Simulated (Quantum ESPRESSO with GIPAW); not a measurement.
# Chemical-shift anisotropy of ¹⁹F in KZnF₃

KZnF₃, cubic, space group Pm3̄m (No. 221). The magnetic shielding tensors come from a GIPAW calculation (PBE, Quantum ESPRESSO), after the atoms had been relaxed in the given cell. Shifts (zero: CFCl₃) follow from the shieldings by a line fitted to 7 measured values of other solids, which scatter about it by 6.5 ppm. The plot shows what the F site would give in a powder that doesn't spin, from the shielding tensor alone; couplings to other nuclei are left out, and 0.69 ppm of broadening is added. The tensor is scaled by the slope of the line, as the shift is.

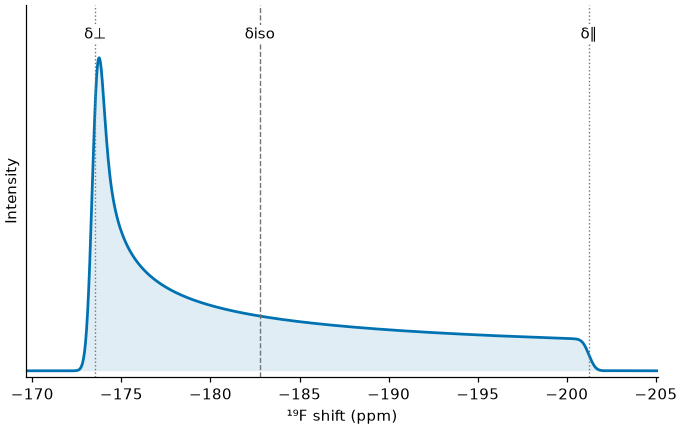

Each F atom has two Zn and four K at 2.02 to 2.86 Å. Two of the three principal shifts coincide, so the pattern has one high edge at δ⊥ = −173.5 ppm, where the field lies across the unique axis, and runs out at δ∥ = −201.2 ppm, where it lies along it. Far more crystallites have the axis across the field than along it, which is why the edge at δ⊥ is the high one. The span is 27.7 ppm. Fast spinning at the magic angle would gather all this into one line at the mean, −182.8 ppm.

Wall times in the study that this comes from, which may hold more runs than are used here (PBE, KZnF3, 5 atoms, k-mesh 5×5×5, cutoff 55 Ry), all on 4 MPI ranks of Arm Neoverse V1, shared host:

| program | run | wall time |
| --- | --- | --- |
| Quantum ESPRESSO's pw.x | SCF | 14 s |
| Quantum ESPRESSO's gipaw.x | NMR shieldings | 80 s |

Each time is that of one step. Some steps read the files of earlier runs, which need not all be listed here.

[This study's Quantum ESPRESSO runs used a patched development version (8.0dev).]
